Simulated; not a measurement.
# Charge state +1 of Mg_i (4-fold void) in MgH2 (P4_2/mnm)

Aim: the structure, spin and electronic states of Mg_i (4-fold void) in MgH2 (P4_2/mnm) with charge +1. The model is a cell of 96 host atoms with 1 Mg put in.

Method: plane-wave PAW DFT, PBE and PBEsol; relaxation and single points of a defect supercell at fixed charge in a uniform background.

## (1) Set-up

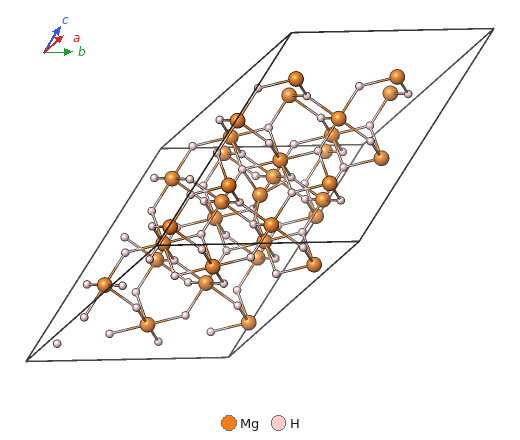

The starting structure, seen from a free direction (magnesium orange, hydrogen pink). Bonds to atoms that aren't drawn are left out.

The cell holds 97 atoms: 33 Mg and 64 H. Its edges and angles: a = 10.858 Å, b = 10.858 Å, c = 12.774 Å, α = 54.0°, β = 54.0°, γ = 72.1°. It derives from MgH2 (space group P4_2/mnm). Nearest the centre at fractional (0.438, 0.688, 0.562): Mg97 at 0.00 Å, H44 at 1.80 Å, H93 at 1.80 Å, H42 at 1.80 Å, H83 at 1.80 Å, Mg85 at 2.38 Å, Mg40 at 2.38 Å, Mg26 at 2.38 Å. The cell carries charge +1.

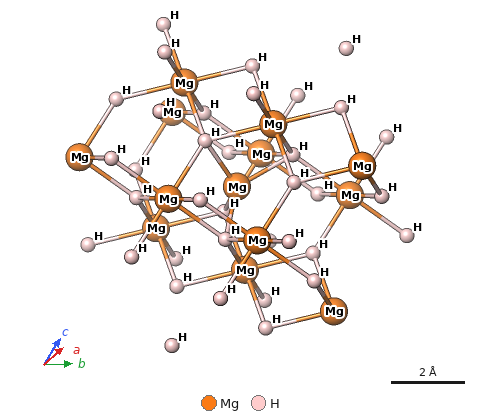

The atoms within 5 Å of the centre. Bonds to atoms that aren't drawn are left out.

Screening for the image-charge correction: ε∞ = (3.95, 3.95, 4.00), ε0 = (11.34, 11.34, 8.61), computed on the host (DFPT, PBE).

The cell's shortest repeat is 10.9 Å.

Spin is on, and the cell's moment is fixed at 1 μB.

## (2) Relaxing the atoms, PBE

Each atom starts 0.05 Å or so off its site in a random direction: a symmetric start keeps its symmetry, and would miss off-centre moves and Jahn–Teller distortions. Forces are taken at the zone centre alone. The cell holds 1 electron fewer than the neutral one, with a uniform background that keeps it neutral on the whole. The electron count is odd, so at least one spin is unpaired; this run locks the moment at 1 μB.

The input, qp1_M1.relax/input.yaml:

```yaml
crystal:
  lattice:
    - [0.0, 9.03249264, 6.02609445]
    - [9.03249264, 0.0, 6.02609445]
    - [9.03249264, 9.03249264, 0.0]
  atoms:
    - { symbol: Mg, position: [0.125, 0.125, 0.125] }
    - { symbol: Mg, position: [0.375, 0.375, 0.375] }
[... 4 atom lines left out ...]
    - { symbol: H, position: [0.22282828, 0.02717172, 0.375] }
[... 6 atom lines left out ...]
    - { symbol: Mg, position: [0.375, 0.375, 0.875] }
[... 1 atom line left out ...]
    - { symbol: Mg, position: [0.25, 0.25, 0.75] }
[... 3 atom lines left out ...]
    - { symbol: H, position: [0.47282828, 0.27717172, 0.625] }
    - { symbol: H, position: [0.0, 0.0, 0.65217172] }
    - { symbol: H, position: [0.25, 0.25, 0.90217172] }
[... 1 atom line left out ...]
    - { symbol: H, position: [0.27717172, 0.47282828, 0.625] }
[... 1 atom line left out ...]
    - { symbol: Mg, position: [0.375, 0.875, 0.375] }
    - { symbol: Mg, position: [0.0, 0.5, 0.0] }
[... 4 atom lines left out ...]
    - { symbol: H, position: [0.47282828, 0.77717172, 0.125] }
[... 1 atom line left out ...]
    - { symbol: H, position: [0.25, 0.75, 0.40217172] }
[... 2 atom lines left out ...]
    - { symbol: Mg, position: [0.125, 0.625, 0.625] }
[... 2 atom lines left out ...]
    - { symbol: Mg, position: [0.25, 0.75, 0.75] }
    - { symbol: H, position: [0.0, 0.5, 0.84782828] }
    - { symbol: H, position: [0.25, 0.75, 0.59782828] }
    - { symbol: H, position: [0.22282828, 0.52717172, 0.875] }
    - { symbol: H, position: [0.47282828, 0.77717172, 0.625] }
[... 1 atom line left out ...]
    - { symbol: H, position: [0.25, 0.75, 0.90217172] }
    - { symbol: H, position: [0.02717172, 0.72282828, 0.875] }
    - { symbol: H, position: [0.27717172, 0.97282828, 0.625] }
    - { symbol: Mg, position: [0.625, 0.125, 0.125] }
[... 3 atom lines left out ...]
    - { symbol: H, position: [0.5, 0.0, 0.34782828] }
[... 1 atom line left out ...]
    - { symbol: H, position: [0.72282828, 0.02717172, 0.375] }
[... 1 atom line left out ...]
    - { symbol: H, position: [0.5, 0.0, 0.15217172] }
[... 5 atom lines left out ...]
    - { symbol: Mg, position: [0.5, 0.0, 0.5] }
[... 2 atom lines left out ...]
    - { symbol: H, position: [0.75, 0.25, 0.59782828] }
[... 2 atom lines left out ...]
    - { symbol: H, position: [0.5, 0.0, 0.65217172] }
[... 1 atom line left out ...]
    - { symbol: H, position: [0.52717172, 0.22282828, 0.875] }
    - { symbol: H, position: [0.77717172, 0.47282828, 0.625] }
[... 1 atom line left out ...]
    - { symbol: Mg, position: [0.875, 0.875, 0.375] }
[... 1 atom line left out ...]
    - { symbol: Mg, position: [0.75, 0.75, 0.25] }
    - { symbol: H, position: [0.5, 0.5, 0.34782828] }
    - { symbol: H, position: [0.75, 0.75, 0.09782828] }
    - { symbol: H, position: [0.72282828, 0.52717172, 0.375] }
[... 2 atom lines left out ...]
    - { symbol: H, position: [0.75, 0.75, 0.40217172] }
    - { symbol: H, position: [0.52717172, 0.72282828, 0.375] }
    - { symbol: H, position: [0.77717172, 0.97282828, 0.125] }
    - { symbol: Mg, position: [0.625, 0.625, 0.625] }
[... 1 atom line left out ...]
    - { symbol: Mg, position: [0.5, 0.5, 0.5] }
[... 1 atom line left out ...]
    - { symbol: H, position: [0.5, 0.5, 0.84782828] }
    - { symbol: H, position: [0.75, 0.75, 0.59782828] }
[... 1 atom line left out ...]
    - { symbol: H, position: [0.97282828, 0.77717172, 0.625] }
    - { symbol: H, position: [0.5, 0.5, 0.65217172] }
[... 1 atom line left out ...]
    - { symbol: H, position: [0.52717172, 0.72282828, 0.875] }
[... 1 atom line left out ...]
    - { symbol: Mg, position: [0.4375, 0.6875, 0.5625] }
  host:
    repeats: [2, 2, 2]
    atoms:
      - { symbol: Mg, position: [0.25, 0.25, 0.25] }
      - { symbol: Mg, position: [0.75, 0.75, 0.75] }
      # ... 10 more atoms of the perfect host
total_charge: 1
basis:
  ecutwfc: 420
  xc_grid: 2
hamiltonian:
  xc: pbe
kpoints:
  mp_grid: { grid: [1, 1, 1] }
magnetization:
  spin_polarized: true
  initial_magnetization: 1
  spin_locking: { lock_magnetization: hard }
scf:
  occupations: { method: fixed }
  max_iter: 60
output:
  forces: true
  charged_corrections:
    epsilon: [3.95, 3.95, 4.0]
    static_epsilon: [11.34, 11.34, 8.61]
    defect_position: [0.4375, 0.6875, 0.5625]
relax:
  f_tol: 0.02
  max_steps: 80
  random_displacement: { amplitude: 0.05, seed: 230 }
checkpoint:
  write: "../qp1_M1.relax.run"
  compress: false
  write_wavefunctions: true
  write_every: 100000
```

On the command line:

```console
> dft run input.yaml --threads 4 --pin off --max-ram 6594MiB --backend cpu --events-out ev --progress --plain --runs-dir out
```

Numbers of over 12 decimals in the logs are rounded to 6 here.

What it wrote:

```text
[... repeated set-up lines and file paths are left out, and long positions are rounded to six places ...]
Engine: dft, aarch64-unknown-linux-gnu
Pseudopotentials: kind: paw
Pseudopotential: Mg, paw, valence charge 10, recommended cutoff 420 eV (normal), Mg.paw
Pseudopotential: H, paw, valence charge 1, recommended cutoff 420 eV (normal), H.paw
Functional definition: PBE
  parameter kappa = 0.804
  parameter beta = 0.066725
  exchange = pbe_x(kappa = kappa, mu = beta*pi^2/3)
  correlation = pbe_c(beta = beta)
Crystal: 97 atoms, lattice volume = 983.289 Å³
Basis set: ecut = 420 eV, 19225 PW (Γ), exchange–correlation on 150×150×180 points (8 copies of the dense FFT grid, shifted against one another)
Bands: 294, of which v1, the nominal top of the filled ones, is band 197 counted from 1 (196 counted from 0)
Symmetry: 1 space group operations
k-points: 1
Non-local potential: Mg, projectors of the file, l = 0: 3, l = 1: 2, l = 2: 1
Non-local potential: H, projectors of the file, l = 0: 2, l = 1: 1
PAW form: soft (Blöchl's): semilocal exchange-correlation on the pseudo side does not see the compensation charge
PAW one-centre angular grid: Mg, 110 points (default); XC on 64 Gauss nodes
PAW one-centre angular grid: H, 110 points (default); XC on 64 Gauss nodes
Initial density: superposition of atomic densities (chi_scale 0.1, normalization cell, long waves kept (reshape's long-wave potential 0.02 eV rms))
Starting moments: Σ|m| = 1 μB on 97 of 97 sites
Initial wavefunctions: pseudopotential atomic-orbital guess
Functional: x = pbe(κ = 0.804, μ = 0.219515), c = pbe(β = 0.066725)
SCF iter   1: F=—  HF=-64536.540984 eV  |F-HF|=—  |Δ(HF+E_count)|=         —  Δρ=4.09e-2 (↑4.03e-2 ↓4.09e-2)  dr2=5.87e1  dr2_m=1.69e-2  M=1.000 μB ∫|m|=1.014 μB  β_m=0.30  ethr=3.10e-3  ⟨swp⟩=6.0  Hψ=1648  notcnv=0  defer=184
preconditioner: auto → Resta (q_TF=auto, 2.342 Å⁻¹)  ε∞=2.4  [insulator: Δε(μ)=0.040 eV  Ē_g=11.499 eV  n_scr=208 (ndim 8)  ℏωp=13.4 eV  f_vac=0.000  ε∞_Penn≈2.4]
spin=Collinear: Resta preconditioning applied to the charge; magnetization (m = ρ↑ − ρ↓) channel mixes plain (no charge-response kernel on spin).
SCF iter   2: F=—  HF=-64525.928922 eV  |F-HF|=—  |Δ(HF+E_count)|=    1.06e1  Δρ=2.75e-2 (↑2.71e-2 ↓2.75e-2)  dr2=2.76e1  dr2_m=1.02e-2  M=1.000 μB ∫|m|=1.017 μB  β_m=0.62  ethr=3.10e-3  ⟨swp⟩=2.0  Hψ=611  notcnv=0  defer=188
SCF iter   3: F=—  HF=-64517.101196 eV  |F-HF|=—  |Δ(HF+E_count)|=    8.83e0  Δρ=2.75e-3 (↑2.75e-3 ↓2.60e-3)  dr2=1.45e-1  dr2_m=1.20e-3  M=1.000 μB ∫|m|=1.109 μB  β_m=0.73  ethr=3.10e-3  ⟨swp⟩=3.0  Hψ=544  notcnv=0  defer=191
SCF iter   4: F=—  HF=-64517.220820 eV  |F-HF|=—  |Δ(HF+E_count)|=   1.20e-1  Δρ=8.42e-4 (↑8.42e-4 ↓7.54e-4)  dr2=1.99e-2  dr2_m=3.00e-4  M=1.000 μB ∫|m|=1.136 μB  β_m=0.77  ethr=3.70e-5  ⟨swp⟩=3.0  Hψ=742  notcnv=0  defer=191
SCF iter   5: F=—  HF=-64517.236717 eV  |F-HF|=—  |Δ(HF+E_count)|=   1.59e-2  Δρ=5.61e-4 (↑5.61e-4 ↓1.92e-4)  dr2=1.39e-2  dr2_m=6.15e-4  M=1.000 μB ∫|m|=1.147 μB  β_m=0.66  ethr=5.06e-6  ⟨swp⟩=3.5  Hψ=639  notcnv=0  defer=191
SCF iter   6: F=—  HF=-64517.237198 eV  |F-HF|=—  |Δ(HF+E_count)|=   4.81e-4  Δρ=8.30e-5 (↑8.30e-5 ↓6.47e-5)  dr2=2.42e-4  dr2_m=6.89e-6  M=1.000 μB ∫|m|=1.151 μB  β_m=0.75  ethr=3.54e-6  ⟨swp⟩=3.0  Hψ=539  notcnv=0  defer=191
SCF iter   7: F=—  HF=-64517.237810 eV  |F-HF|=—  |Δ(HF+E_count)|=   6.13e-4  Δρ=7.40e-5 (↑7.40e-5 ↓2.21e-5)  dr2=1.84e-4  dr2_m=1.13e-5  M=1.000 μB ∫|m|=1.152 μB  β_m=0.88  ethr=6.16e-8  ⟨swp⟩=2.5  Hψ=816  notcnv=0  defer=191
SCF iter   8: F=—  HF=-64517.237852 eV  |F-HF|=—  |Δ(HF+E_count)|=   4.17e-5  Δρ=2.89e-5 (↑2.89e-5 ↓4.78e-6)  dr2=2.78e-5  dr2_m=1.84e-6  M=1.000 μB ∫|m|=1.153 μB  β_m=0.94  ethr=4.68e-8  ⟨swp⟩=2.0  Hψ=729  notcnv=0  defer=191
SCF iter   9: F=—  HF=-64517.237855 eV  |F-HF|=—  |Δ(HF+E_count)|=   2.99e-6  Δρ=1.11e-5 (↑1.11e-5 ↓2.06e-6)  dr2=3.93e-6  dr2_m=2.66e-7  M=1.000 μB ∫|m|=1.153 μB  β_m=0.97  ethr=2.54e-9  ⟨swp⟩=4.5  Hψ=1499  notcnv=0
SCF iter  10: F=-64517.237856 eV  HF=-64517.237856 eV  |F-HF|=1.14e-8  |Δ(HF+E_count)|=   7.33e-7  Δρ=2.72e-6 (↑2.72e-6 ↓8.88e-7)  dr2=1.88e-7  dr2_m=1.52e-8  M=1.000 μB ∫|m|=1.153 μB  ethr=1.00e-9  ⟨swp⟩=4.0  Hψ=1448  notcnv=0
SCF 1 converged in 10 iterations: F = -64517.237856 eV  dr2 = 1.88e-7
  greatest PAW one-centre occupation: 1.000 electrons in one spin orbital (limit 2), on the Mg atom at site 96 (counted from 0), in its partial waves of l = 1
relax step   1: F+E_penalty+E_count = -64517.23785575 eV  Δ(F+E_penalty+E_count) = +0.000e0 eV  max|allowed force component| = 4.215e0 eV/Å  Δτ_max = 0.0000 Å  (10 SCF iters, dr2 threshold 1.00e-5 eV, accepted)
[... the SCF cycles and remarks between the steps are left out from here to the last step ...]
relax step   2: F+E_penalty+E_count = -64520.04337749 eV  Δ(F+E_penalty+E_count) = -2.806e0 eV  max|allowed force component| = 1.709e0 eV/Å  Δτ_max = 0.1964 Å  (6 SCF iters, dr2 threshold 1.00e-4 eV, accepted)
relax step   3: F+E_penalty+E_count = -64520.89063640 eV  Δ(F+E_penalty+E_count) = -8.473e-1 eV  max|allowed force component| = 5.748e-1 eV/Å  Δτ_max = 0.2000 Å  (6 SCF iters, dr2 threshold 1.00e-4 eV, accepted)
relax step   4: F+E_penalty+E_count = -64521.06225442 eV  Δ(F+E_penalty+E_count) = -1.716e-1 eV  max|allowed force component| = 3.332e-1 eV/Å  Δτ_max = 0.2000 Å  (6 SCF iters, dr2 threshold 3.74e-5 eV, accepted)
relax step   5: F+E_penalty+E_count = -64521.15242876 eV  Δ(F+E_penalty+E_count) = -9.017e-2 eV  max|allowed force component| = 1.685e-1 eV/Å  Δτ_max = 0.2000 Å  (6 SCF iters, dr2 threshold 1.26e-5 eV, accepted)
relax step   6: F+E_penalty+E_count = -64521.17879669 eV  Δ(F+E_penalty+E_count) = -2.637e-2 eV  max|allowed force component| = 1.254e-2 eV/Å  Δτ_max = 0.1496 Å  (5 SCF iters, dr2 threshold 7.26e-6 eV, accepted)
relax step   7: F+E_penalty+E_count = -64521.17879679 eV  Δ(F+E_penalty+E_count) = -1.045e-7 eV  max|allowed force component| = 1.276e-2 eV/Å  Δτ_max = 0.0000 Å  (4 SCF iters, accepted)
SCF iter   1: F=—  HF=-64521.179576 eV  |F-HF|=—  |Δ(HF+E_count)|=         —  Δρ=4.36e-4 (↑4.34e-4 ↓4.36e-4)  dr2=5.25e-3  dr2_m=3.92e-6  M=1.000 μB ∫|m|=1.178 μB  β_m=0.30  ethr=9.10e-6  ⟨swp⟩=5.5  Hψ=960  notcnv=0  defer=191
SCF iter   2: F=—  HF=-64521.179100 eV  |F-HF|=—  |Δ(HF+E_count)|=   4.75e-4  Δρ=3.13e-4 (↑3.10e-4 ↓3.13e-4)  dr2=2.75e-3  dr2_m=2.05e-6  M=1.000 μB ∫|m|=1.178 μB  β_m=0.65  ethr=1.34e-6  ⟨swp⟩=1.0  Hψ=604  notcnv=0  defer=191
SCF iter   3: F=—  HF=-64521.178652 eV  |F-HF|=—  |Δ(HF+E_count)|=   4.48e-4  Δρ=1.87e-5 (↑1.87e-5 ↓1.87e-5)  dr2=1.16e-5  dr2_m=2.39e-8  M=1.000 μB ∫|m|=1.178 μB  β_m=0.82  ethr=7.00e-7  ⟨swp⟩=2.0  Hψ=718  notcnv=0  defer=190
SCF iter   4: F=—  HF=-64521.179006 eV  |F-HF|=—  |Δ(HF+E_count)|=   3.54e-4  Δρ=4.45e-6 (↑4.30e-6 ↓4.45e-6)  dr2=7.57e-7  dr2_m=2.19e-9  M=1.000 μB ∫|m|=1.178 μB  β_m=0.91  ethr=2.96e-9  ⟨swp⟩=2.0  Hψ=530  notcnv=0  defer=187
SCF iter   5: F=-64521.179007 eV  HF=-64521.179007 eV  |F-HF|=2.27e-8  |Δ(HF+E_count)|=   5.48e-7  Δρ=8.21e-7 (↑8.21e-7 ↓7.96e-7)  dr2=2.30e-8  dr2_m=1.64e-10  M=1.000 μB ∫|m|=1.178 μB  ethr=2.54e-11  ⟨swp⟩=4.0  Hψ=1461  notcnv=0
SCF 8 converged in 5 iterations: F = -64521.179007 eV  dr2 = 2.30e-8
relax step   8: F+E_penalty+E_count = -64521.17900668 eV  Δ(F+E_penalty+E_count) = -2.099e-4 eV  max|allowed force component| = 1.521e-2 eV/Å  Δτ_max = 0.0275 Å  (5 SCF iters, accepted)
NSCF: frozen V_eff on 1 k-points
the band table was solved once a step of the walk had ended and its energy, with any forces and stress, was formed, with the checks that follow a solve (2637 applications of the Hamiltonian). They found nothing against the state; [...]
SCF converged after 5 iterations
Magnetization: 1.0000 μB (197.0000 up, 196.0000 down)
Absolute magnetization: 1.1783 μB (∫|ρ↑−ρ↓|, with the PAW one-centre terms)
Spin contamination: 0.0010 ħ² per cell (⟨S²⟩ above its minimum at these occupations)
Per-site moments (μB) at R_I (Å): [(0.00745243, 0.795844), (0.0060561, 0.788538), (0.000557668, 0.798747), [... 94 left out ...]
Free energy (F): -64521.179007 eV
Harris-Foulkes:  -64521.179007 eV  (|F-HF|=2.27e-8)
Internal energy: -64521.179007 eV  (E = F + TS)
E sigma→0 (E₀):  -64521.179007 eV
Fermi energy:    5.678405 (↑ 5.678405, ↓ 1.889535) eV
--- Per-component energies (eV) ---
  E_band       = -12324.655934
  E_kinetic    = 3399.228224
  E_local      = -56708.295609  (includes V_loc(G=0)·N_el)
  E_nonlocal   = 3232.785535
  E_hartree    = 20351.586798
  E_xc         = -1544.989850
  E_vxc        = -1994.182555  (∫ρ·V_xc dr)
  E_paw        = -9678.020714  (= ΣΔE_a)
  E_vpaw       = -957.283692  (= ΣTr[D̂ρ^β])
  E_aug_tail   = -0.082139  (compensation charges beyond the density's cutoff)
  E_ewald      = -23573.391250
  E_smearing   = -0.000000  (= −TS)
  E_closure    = -0.000000  (closes the sum)
  E_deformation_potential = 10.196650  (in the stress; not in F)
  Σ components = -64521.179007   (vs F -64521.179007, Δ=0.00e0)
--- Forces (eV/Å), atoms counted from 1 ---
  atom   1  Mg    -0.00865580    -0.00226321     0.00112890
  atom   2  Mg    -0.00110408     0.00097678     0.00180563
  [... 23 atoms left out ...]
  atom  26  Mg     0.00029142     0.01412646    -0.00100718
  [... 13 atoms left out ...]
  atom  40  Mg    -0.00114335     0.00208656    -0.00467609
  [... 1 atom left out ...]
  atom  42  H      0.01521278    -0.00256437     0.00415802
  atom  43  H      0.00161417    -0.00068522     0.00097475
  atom  44  H      0.00207729    -0.00600731    -0.00184338
  [... 38 atoms left out ...]
  atom  83  H     -0.00007691     0.00545879     0.00048546
  [... 1 atom left out ...]
  atom  85  Mg    -0.00309855    -0.01247935    -0.00004906
  [... 1 atom left out ...]
  atom  87  Mg     0.00156501    -0.00238371    -0.00205596
  [... 5 atoms left out ...]
  atom  93  H     -0.01206656    -0.00005287     0.00113605
  [... 3 atoms left out ...]
  atom  97  Mg    -0.00162804     0.00486838    -0.00051331
  max |Σ_I F_I| component: 2.52e-5 eV/Å
--- Charged-cell corrections in eV (Makov–Payne, q = +1.000 e, ε = [11.340, 11.340, 8.610]) ---
  F (periodic)     = -64521.179007  (uncorrected; the corrections below are reported, never added to it)
  E_corr1          = +0.202141  (monopole, q²α_M/2ε̄L, of the cell on which ε is isotropic)
  F Makov-Payne    = -64520.976866  (F + E_corr1; no measured alignment; for a localised charge, not one spread in a band: unchecked)
  no potential alignment in this run, which stands beside a crystal: run the host's input off dft write-host-input, and read the two finished runs by dft place-levels (neither reads a slab, a wire or a sheet, whose cell leaves a vacuum)
--- Band table (eV) ---
  k-point 0 ↑: bands = ["-71.8232", "-71.8202", "-71.7412", "-71.7403", [... 286 left out ...] "12.9202", "12.9771", "13.0006", "13.0133"]
  k-point 0 ↓: bands = ["-71.8114", "-71.8087", "-71.7396", "-71.7387", [... 286 left out ...] "12.9520", "13.0284", "13.0379", "13.0542"]
--- Relaxed structure (8 steps of the walk, 8 accepted, 0 SCFs on fresh bases) ---
  F+E_penalty+E_count = -64521.17900668 eV   max|allowed force component| = 1.521e-2 eV/Å
  atoms:
    - { symbol: Mg, position: [0.122417, 0.125998, 0.127209] }
    - { symbol: Mg, position: [0.371175, 0.375608, 0.372971] }
    [... 23 atoms left out ...]
    - { symbol: Mg, position: [0.353528, 0.894886, 0.339590] }
    [... 13 atoms left out ...]
    - { symbol: Mg, position: [0.230905, 0.757464, 0.767243] }
    [... 1 atom left out ...]
    - { symbol: H, position: [0.276792, 0.752821, 0.583741] }
    - { symbol: H, position: [0.222953, 0.533119, 0.870064] }
    - { symbol: H, position: [0.471309, 0.776917, 0.642566] }
    [... 38 atoms left out ...]
    - { symbol: H, position: [0.527010, 0.721108, 0.359033] }
    [... 1 atom left out ...]
    - { symbol: Mg, position: [0.645010, 0.603383, 0.661445] }
    [... 1 atom left out ...]
    - { symbol: Mg, position: [0.507653, 0.480600, 0.494451] }
    [... 5 atoms left out ...]
    - { symbol: H, position: [0.503170, 0.526718, 0.636400] }
    [... 3 atoms left out ...]
    - { symbol: Mg, position: [0.498935, 0.749032, 0.500861] }
```

It took 70 s on 4 threads of Arm Neoverse V2, shared host; peak memory 1.9 GiB.

The steps of the relaxation:

```csv
step,energy less that of the first step (eV),largest force component (eV/Å)
1,0.0000,4.2153
2,-2.8055,1.7087
3,-3.6528,0.5748
4,-3.8244,0.3332
5,-3.9146,0.1685
6,-3.9409,0.0125
7,-3.9409,0.0128
8,-3.9412,0.0152
```

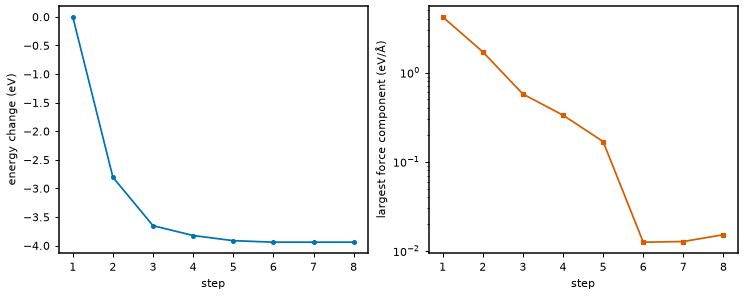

Energy and largest force along the relaxation.

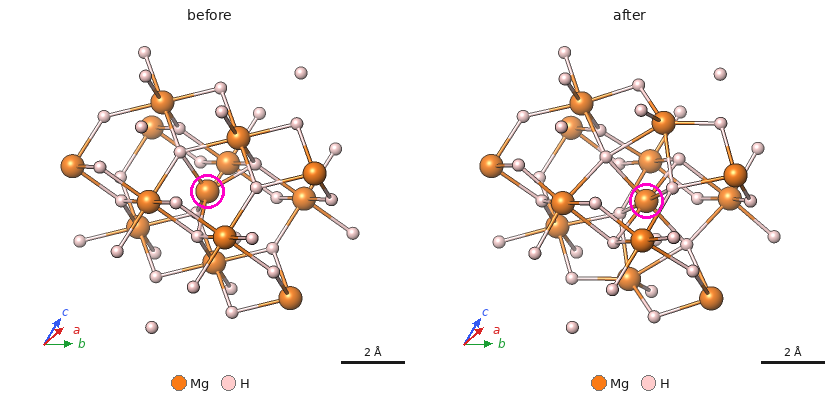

Before and after: the atoms that start within 5 Å of the centre. Mg97, which moves most, is ringed if it is among them. Bonds to atoms that aren't drawn are left out.

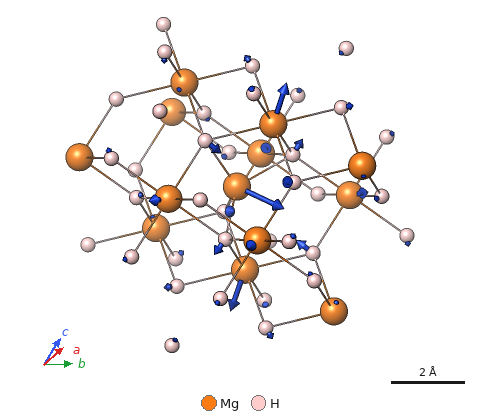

Displacements in the relaxation from the typed sites near the centre, exaggerated, the mean shift taken out; the longest in the cell stands for 0.74 Å. Bonds to atoms that aren't drawn are left out.

The atoms that moved most (Å, from the sites as typed, ahead of the random displacement, the mean shift of all atoms taken out):

```csv
atom,dx,dy,dz,length
Mg97,0.000,-0.002,0.744,0.744
Mg26,-0.139,-0.514,-0.006,0.533
Mg85,0.135,0.509,-0.007,0.527
H82,0.096,-0.113,-0.206,0.254
H53,-0.096,0.114,-0.204,0.253
H93,0.100,-0.114,0.183,0.238
H42,-0.101,0.114,0.182,0.237
Mg87,-0.224,0.018,-0.068,0.235
```

The largest force component ends at 0.0152 eV/Å, within the tolerance of 0.02 eV/Å. The energy fell by 3.94 eV, counted from the randomly displaced start.

Neighbours of Mg97 at the end:

```csv
atom,distance (Å)
H83,1.846
H44,1.846
H53,1.981
H42,1.982
H82,1.983
H93,1.984
Mg85,2.773
Mg26,2.774
```

(Part 1 of 2 ends here.)

[Logs are printed without paths, hosts, clocks, repeated set-up lines and the standing remarks that a program may print on its own settings, such as how far it seeks lower states.]

[Hosts, paths, dates, database ids (printed as entryN), source tags and the programs' standing remarks are cut or masked in the printed files.]

[A defect's name tells the site on which it was built; relaxed atoms can leave that site.]

[For some hosts the program warned that the k-mesh of the response run may be too coarse for force constants and the static dielectric constant; such warnings are not shown here.]
